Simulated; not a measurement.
# Relaxation around Sb on the B site in BP

Sb on the B site in BP, a crystal with space group F4̄3m: charge state +1, in a supercell of 54 atoms whose total spin moment was set to 1 μB. The atoms were relaxed with r²SCAN.

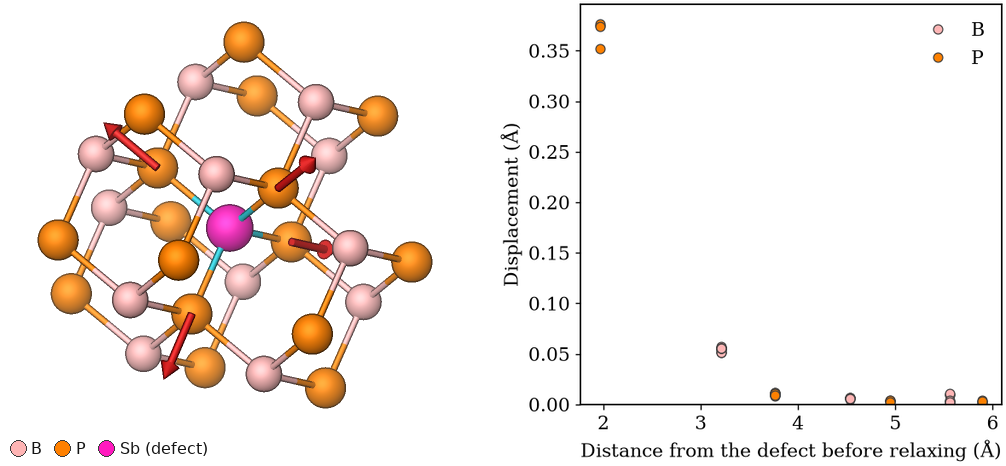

Left: the surroundings of the defect before relaxing, with arrows 4 times as long as the displacements. Right: how far each other atom moves.

The nearest neighbours of the Sb atom are four P. Their distance from it grows from 1.96 to 2.33 Å on average. The largest displacement of another atom is 0.38 Å; beyond 4.8 Å, half the shortest distance between a defect and its periodic image, no atom moves by more than 0.02 Å.

Run time: 4.5 min on 4 threads of Intel Xeon Platinum 8488C (Sapphire Rapids), shared host (relaxation of atoms, r2SCAN, spin-polarised, B26SbP27, 54 atoms, charge +1, k-mesh 2×2×2, cutoff 500 eV).
